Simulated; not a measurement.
## Geometry relaxation, with input and output: CdTe (part 1 of 2)

The run: geometry relaxation of CdTe (P3₁21, 6 atoms in the cell). Method and program: DFT PBEsol, scalar-relativistic, plane waves, PAW, PAW set soft_1, no spin polarisation.

The structure derives from a Materials Project entry.

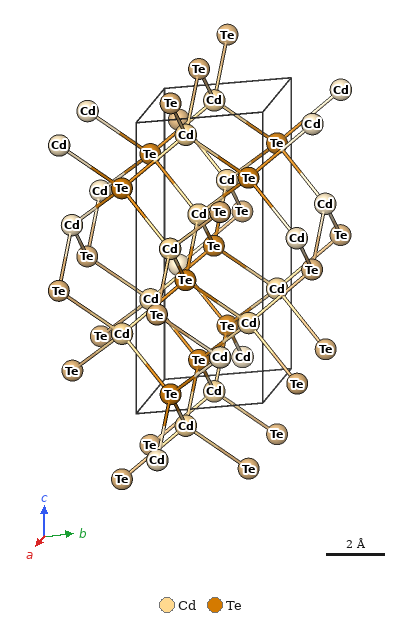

**Figure 1.** The input geometry (ball-and-stick view of the cell of the calculation, repeated 2 × 1 × 1, seen slightly off an axis; neighbours outside the cell are drawn fainter). Near neighbours in the crystal (not all of them lie inside the picture): Cd has 4 Te at 2.89 to 2.91 Å; Te has 4 Cd at 2.89 to 2.91 Å.

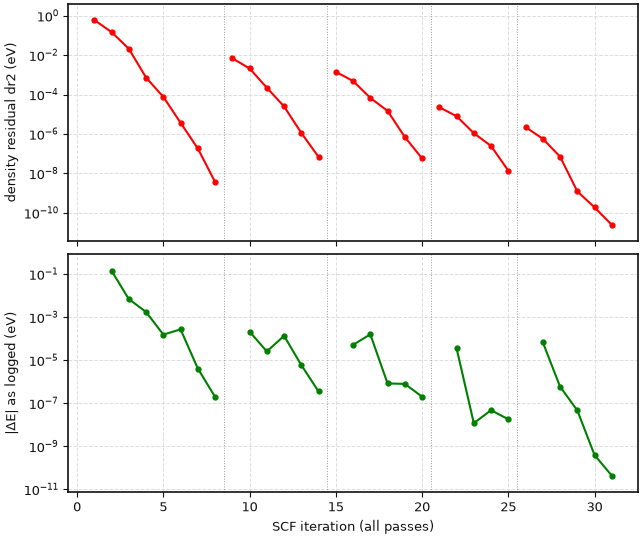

**Figure 2.** Convergence of the self-consistent field: density residual dr2 and size of the energy change against the SCF iteration. The dotted lines part the SCF passes of the relaxation: geometry steps, rejected trials and re-solves on a re-selected basis. The 5 passes take 5 to 8 iterations each, 31 in all.

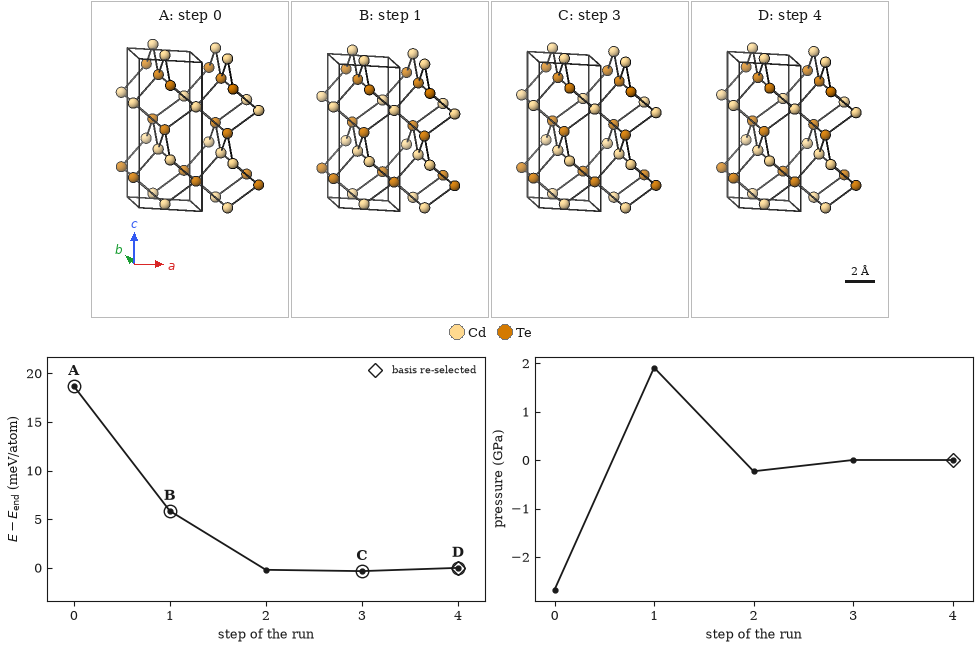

**Figure 3.** Frames of the relaxation (ball-and-stick view of the cell of the calculation, repeated 2 × 2 × 1, seen slightly off an axis) above the curves, on which the letters mark them (the first geometry is step 0 here and step 1 in the log).

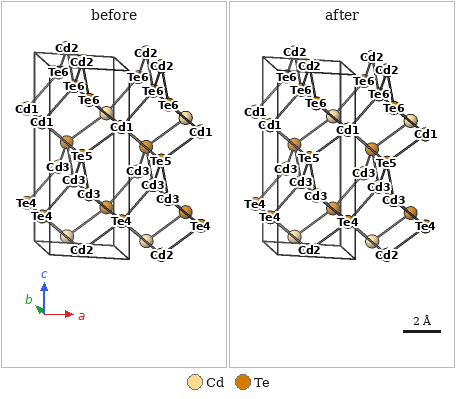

**Figure 4.** Before (left) and after (right) the relaxation, at one scale (ball-and-stick view of the cell of the calculation, repeated 2 × 2 × 1, seen slightly off an axis). After 3 geometry steps the energy has fallen by 19.0 meV per atom. The largest force component goes from 0.011 to 0.0014 eV/Å. The pressure goes from −2.67 to 0.00 GPa. No atom moves by more than 0.005 Å relative to the cell. The volume changes by −6.5 %, with a = b 4.625 → 4.523 Å (−2.2 %), c 10.500 → 10.267 Å (−2.2 %). Distances before and after: Cd1–Te5 2.907 → 2.841 Å. The space group stays P3_121 (No. 152). A last SCF at the same geometry on a re-selected plane-wave basis shifts the energy by +0.3 meV per atom. (Atoms are counted from 1 in the order of the input.)

The input that produced these results follows, with the program's output.

### Input file
```yaml
crystal:
  lattice:
    - [4.6246684451, 0.0, 0.0]
    - [-2.3123342226, 4.0050803575, 0.0]
    - [0.0, 0.0, 10.499976]
  atoms:
    - { symbol: Cd, position: [0.0, 0.493627, 0.66666667] }
    - { symbol: Cd, position: [0.506373, 0.506373, 0.0] }
    - { symbol: Cd, position: [0.493627, 0.0, 0.33333333] }
    - { symbol: Te, position: [0.0, 0.497123, 0.16666667] }
    - { symbol: Te, position: [0.502877, 0.502877, 0.5] }
    - { symbol: Te, position: [0.497123, 0.0, 0.83333333] }
basis:
  ecutwfc: 420
kpoints:
  mp_grid: { grid: [9, 9, 4] }
hamiltonian:
  xc: pbesol
  pseudopotentials: { kind: paw, paw: { folder: soft_1 } }
scf:
  occupations: { method: gaussian, width: 0.1 }
output:
  forces: true
  stress: true
  eigenvalues: true
relax:
  adjacent_minimum: "off"
  f_tol: 0.005
  max_steps: 80
  cell: { stress_tol: 0.05 }
```

Launched with:
```bash
dft run input.yaml --threads 4 --pin off --max-ram 8192MiB --backend cpu --events-out ev --progress --plain --runs-dir out
```

### What the program printed
```
Warning: [file] the record states the generating functional pbe (its physics header spells it `PBE`), which answers neither for hamiltonian.xc's functional nor for the pbesol family's — results may be inconsistent (PPs are generated against a specific XC)
Warning: [file] the record states the generating functional pbe (its physics header spells it `PBE`), which answers neither for hamiltonian.xc's functional nor for the pbesol family's — results may be inconsistent (PPs are generated against a specific XC)
Engine: dft, aarch64-unknown-linux-gnu
Pseudopotentials: kind: paw
Pseudopotential: Cd, paw, valence charge 20, recommended cutoff 420 eV (normal), [file]
Pseudopotential: Te, paw, valence charge 16, recommended cutoff 420 eV (normal), [file]
Functional definition: PBEsol
  exchange = pbesol_x
  correlation = pbesol_c
Crystal: 6 atoms, lattice volume = 194.482 Å³
Basis set: ecut = 420 eV, 3821 PW (Γ), exchange–correlation on 64×64×144 points (8 copies of the dense FFT grid, shifted against one another)
Bands: 65, of which v1, the nominal top of the filled ones, is band 54 counted from 1 (53 counted from 0)
Symmetry: 6 space group operations
Space group: P3121 (ITA 152), of the structure as read, at distance tolerance 5.8e-5 Å
k-points: 43 of 324 (time reversal used)
Non-local potential: Cd, projectors of the file, l = 0: 3, l = 1: 2, l = 2: 2, l = 3: 1
Non-local potential: Te, projectors of the file, l = 0: 2, l = 1: 2, l = 2: 2, l = 3: 1
PAW form: soft (Blöchl's): semilocal exchange-correlation on the pseudo side does not see the compensation charge
PAW frozen core: Cd, regenerated for the run's functional, and the local potential with it (the file was generated under x = pbe(κ = 0.804, μ = 0.2195149727645171), c = pbe(β = 0.06672455060314922))
PAW frozen core: Te, regenerated for the run's functional, and the local potential with it (the file was generated under x = pbe(κ = 0.804, μ = 0.2195149727645171), c = pbe(β = 0.06672455060314922))
PAW one-centre angular grid: Cd, 590 points (default); XC on 64 Gauss nodes
PAW one-centre angular grid: Te, 590 points (default); XC on 64 Gauss nodes
Initial density: superposition of atomic densities (chi_scale 0.1, normalization cell, long waves kept (reshape's long-wave potential 0.00 eV rms))
Initial wavefunctions: pseudopotential atomic-orbital guess
Functional: x = pbesol(κ = 0.804, μ = 0.12345679012345678), c = pbesol(β = 0.046)
SCF iter   1: F=—  HF=-45259.045500 eV  |F-HF|=—  |Δ(HF+E_count)|=         —  Δρ=2.07e-2  dr2=6.08e-1  ethr=3.10e-3  ⟨swp⟩=9.1  Hψ=11772  notcnv=0  defer=36
preconditioner: auto → Resta (q_TF=auto, 2.474 Å⁻¹)  ε∞=4.2  [insulator: Δε(μ)=0.833 eV  Ē_g=11.005 eV  σ=0.100 eV  W_gap=0.78  n_scr=50 (ndim 8)  ℏωp=19.6 eV  f_vac=0.042  D(μ)=0.15/eV (n_scr^D=0)  ε∞_Penn≈4.2]
SCF iter   2: F=—  HF=-45258.902657 eV  |F-HF|=—  |Δ(HF+E_count)|=   1.43e-1  Δρ=9.89e-3  dr2=1.48e-1  ethr=5.63e-4  ⟨swp⟩=3.0  Hψ=5834  notcnv=0  defer=186
SCF iter   3: F=—  HF=-45258.895714 eV  |F-HF|=—  |Δ(HF+E_count)|=   6.94e-3  Δρ=3.72e-3  dr2=2.12e-2  ethr=1.37e-4  ⟨swp⟩=2.1  Hψ=4421  notcnv=0  defer=186
SCF iter   4: F=—  HF=-45258.893955 eV  |F-HF|=—  |Δ(HF+E_count)|=   1.76e-3  Δρ=5.93e-4  dr2=7.29e-4  ethr=1.97e-5  ⟨swp⟩=2.5  Hψ=4362  notcnv=0  defer=186
SCF iter   5: F=—  HF=-45258.894111 eV  |F-HF|=—  |Δ(HF+E_count)|=   1.56e-4  Δρ=2.16e-4  dr2=7.65e-5  ethr=6.75e-7  ⟨swp⟩=3.2  Hψ=4981  notcnv=0  defer=186
SCF iter   6: F=—  HF=-45258.894384 eV  |F-HF|=—  |Δ(HF+E_count)|=   2.73e-4  Δρ=3.83e-5  dr2=3.72e-6  ethr=7.08e-8  ⟨swp⟩=2.9  Hψ=4715  notcnv=0  defer=186
SCF iter   7: F=—  HF=-45258.894388 eV  |F-HF|=—  |Δ(HF+E_count)|=   4.14e-6  Δρ=9.45e-6  dr2=1.84e-7  ethr=3.44e-9  ⟨swp⟩=2.0  Hψ=3774  notcnv=0  defer=186
SCF iter   8: F=-45258.894388 eV  HF=-45258.894388 eV  |F-HF|=3.39e-9  |Δ(HF+E_count)|=   2.00e-7  Δρ=1.24e-6  dr2=3.70e-9  ethr=9.26e-11  ⟨swp⟩=13.7  Hψ=13385  notcnv=0
SCF 1 converged in 8 iterations: F = -45258.894388 eV  dr2 = 3.70e-9
  greatest PAW one-centre occupation: 1.000 electrons in one spin orbital (limit 2), on the Cd atom at site 2 (counted from 0), in its partial waves of l = 0
relax step   1: F+E_penalty+E_count = -45258.89438846 eV  Δ(F+E_penalty+E_count) = +0.000e0 eV  max|allowed force component| = 1.066e-2 eV/Å  Δτ_max = 0.0000 Å  P = -2.673 GPa  Ω = 194.482 Å³  (8 SCF iters, dr2 threshold 1.00e-7 eV, accepted)
Crystal: 6 atoms, lattice volume = 175.280 Å³
Basis set: ecut = 420 eV, 3435 PW (Γ), exchange–correlation on 64×64×144 points (8 copies of the dense FFT grid, shifted against one another)
Initial density: handed on by an earlier stage of this run
Initial wavefunctions: those handed on with the density
iter 1 solved again at ethr=4.76e-6 eV; its pass at ethr=3.10e-3 eV (dr2=5.14e-3 eV) is discarded
SCF iter   1: F=—  HF=-45258.971457 eV  |F-HF|=—  |Δ(HF+E_count)|=         —  Δρ=2.37e-3  dr2=6.97e-3  ethr=4.76e-6  ⟨swp⟩=2.7  Hψ=16141  notcnv=0
preconditioner: auto → Resta (q_TF=auto, 2.517 Å⁻¹)  ε∞=4.3  [insulator: Δε(μ)=0.200 eV  Ē_g=11.292 eV  σ=0.100 eV  W_gap=0.84  n_scr=50 (ndim 8)  ℏωp=20.6 eV  f_vac=0.013  D(μ)=0.03/eV (n_scr^D=0)  ε∞_Penn≈4.3]
SCF iter   2: F=—  HF=-45258.971242 eV  |F-HF|=—  |Δ(HF+E_count)|=   2.15e-4  Δρ=1.20e-3  dr2=2.12e-3  ethr=4.76e-6  ⟨swp⟩=2.0  Hψ=3414  notcnv=0
SCF iter   3: F=—  HF=-45258.971268 eV  |F-HF|=—  |Δ(HF+E_count)|=   2.58e-5  Δρ=3.81e-4  dr2=2.23e-4  ethr=1.97e-6  ⟨swp⟩=2.3  Hψ=3490  notcnv=0
SCF iter   4: F=—  HF=-45258.971404 eV  |F-HF|=—  |Δ(HF+E_count)|=   1.36e-4  Δρ=1.03e-4  dr2=2.50e-5  ethr=2.06e-7  ⟨swp⟩=2.0  Hψ=4777  notcnv=0
SCF iter   5: F=—  HF=-45258.971410 eV  |F-HF|=—  |Δ(HF+E_count)|=   5.99e-6  Δρ=2.20e-5  dr2=1.13e-6  ethr=2.32e-8  ⟨swp⟩=2.0  Hψ=3797  notcnv=0
SCF iter   6: F=-45258.971410 eV  HF=-45258.971410 eV  |F-HF|=3.42e-8  |Δ(HF+E_count)|=   3.56e-7  Δρ=6.29e-6  dr2=6.86e-8  ethr=5.56e-10  ⟨swp⟩=8.4  Hψ=12067  notcnv=0
SCF 2 converged in 6 iterations: F = -45258.971410 eV  dr2 = 6.86e-8
relax step   2: F+E_penalty+E_count = -45258.97141006 eV  Δ(F+E_penalty+E_count) = -7.702e-2 eV  max|allowed force component| = 1.080e-2 eV/Å  Δτ_max = 0.0010 Å  P = +1.912 GPa  Ω = 175.280 Å³  energy of the carried Pulay correction = +3.073e-3 eV  (6 SCF iters, dr2 threshold 6.00e-7 eV, accepted)
Crystal: 6 atoms, lattice volume = 182.795 Å³
Basis set: ecut = 420 eV, 3593 PW (Γ), exchange–correlation on 64×64×144 points (8 copies of the dense FFT grid, shifted against one another)
iter 1 solved again at ethr=1.06e-6 eV; its pass at ethr=3.10e-3 eV (dr2=1.14e-3 eV) is discarded
SCF iter   1: F=—  HF=-45259.007639 eV  |F-HF|=—  |Δ(HF+E_count)|=         —  Δρ=1.04e-3  dr2=1.43e-3  ethr=1.06e-6  ⟨swp⟩=3.0  Hψ=16045  notcnv=0
preconditioner: auto → Kerker (q_TF=auto, 2.499 Å⁻¹)  [metal: Δε(μ)=0.084 eV  Ē_g=11.123 eV  σ=0.100 eV  W_gap=0.43  n_scr=50 (ndim 8)  ℏωp=20.2 eV  f_vac=0.024  D(μ)=0.10/eV (n_scr^D=0)]
SCF iter   2: F=—  HF=-45259.007587 eV  |F-HF|=—  |Δ(HF+E_count)|=   5.21e-5  Δρ=5.52e-4  dr2=4.89e-4  ethr=1.06e-6  ⟨swp⟩=2.0  Hψ=3373  notcnv=0
SCF iter   3: F=—  HF=-45259.007747 eV  |F-HF|=—  |Δ(HF+E_count)|=   1.60e-4  Δρ=1.69e-4  dr2=6.79e-5  ethr=4.53e-7  ⟨swp⟩=1.1  Hψ=2798  notcnv=0
SCF iter   4: F=—  HF=-45259.007746 eV  |F-HF|=—  |Δ(HF+E_count)|=   8.37e-7  Δρ=7.05e-5  dr2=1.49e-5  ethr=6.28e-8  ⟨swp⟩=2.0  Hψ=3935  notcnv=0
SCF iter   5: F=—  HF=-45259.007746 eV  |F-HF|=—  |Δ(HF+E_count)|=   8.02e-7  Δρ=1.78e-5  dr2=7.01e-7  ethr=1.38e-8  ⟨swp⟩=2.0  Hψ=3913  notcnv=0
SCF iter   6: F=-45259.007747 eV  HF=-45259.007747 eV  |F-HF|=3.07e-8  |Δ(HF+E_count)|=   2.04e-7  Δρ=4.88e-6  dr2=5.77e-8  ethr=5.56e-10  ⟨swp⟩=7.4  Hψ=11410  notcnv=0
SCF 3 converged in 6 iterations: F = -45259.007747 eV  dr2 = 5.77e-8
relax step   3: F+E_penalty+E_count = -45259.00774664 eV  Δ(F+E_penalty+E_count) = -3.634e-2 eV  max|allowed force component| = 1.650e-3 eV/Å  Δτ_max = 0.0006 Å  P = -0.229 GPa  Ω = 182.795 Å³  energy of the carried Pulay correction = +1.806e-3 eV  (6 SCF iters, dr2 threshold 6.00e-7 eV, accepted)
Crystal: 6 atoms, lattice volume = 181.869 Å³
Basis set: ecut = 420 eV, 3581 PW (Γ), exchange–correlation on 64×64×144 points (8 copies of the dense FFT grid, shifted against one another)
iter 1 solved again at ethr=1.26e-7 eV; its pass at ethr=3.10e-3 eV (dr2=1.36e-4 eV) is discarded
SCF iter   1: F=—  HF=-45259.008516 eV  |F-HF|=—  |Δ(HF+E_count)|=         —  Δρ=1.38e-4  dr2=2.28e-5  ethr=1.26e-7  ⟨swp⟩=3.1  Hψ=12941  notcnv=0
preconditioner: auto → Kerker (q_TF=auto, 2.501 Å⁻¹)  [metal: Δε(μ)=0.096 eV  Ē_g=11.138 eV  σ=0.100 eV  W_gap=0.48  n_scr=50 (ndim 8)  ℏωp=20.2 eV  f_vac=0.020  D(μ)=0.09/eV (n_scr^D=0)]
SCF iter   2: F=—  HF=-45259.008552 eV  |F-HF|=—  |Δ(HF+E_count)|=   3.60e-5  Δρ=7.49e-5  dr2=7.97e-6  ethr=2.11e-8  ⟨swp⟩=1.8  Hψ=3315  notcnv=0
SCF iter   3: F=—  HF=-45259.008552 eV  |F-HF|=—  |Δ(HF+E_count)|=   1.20e-8  Δρ=2.22e-5  dr2=1.10e-6  ethr=7.38e-9  ⟨swp⟩=2.0  Hψ=3403  notcnv=0
SCF iter   4: F=—  HF=-45259.008552 eV  |F-HF|=—  |Δ(HF+E_count)|=   4.80e-8  Δρ=9.21e-6  dr2=2.46e-7  ethr=1.02e-9  ⟨swp⟩=2.0  Hψ=4806  notcnv=0
SCF iter   5: F=-45259.008552 eV  HF=-45259.008552 eV  |F-HF|=1.99e-9  |Δ(HF+E_count)|=   1.82e-8  Δρ=2.23e-6  dr2=1.37e-8  ethr=1.33e-10  ⟨swp⟩=7.9  Hψ=11228  notcnv=0
SCF 4 converged in 5 iterations: F = -45259.008552 eV  dr2 = 1.37e-8
```

The PBEsol cell relaxation behind this (6 atoms in its input) took 74 s of wall time on 4 threads of Arm Neoverse V1, with a peak memory of 0.81 GiB. The host was shared with other jobs. The program was a development build.
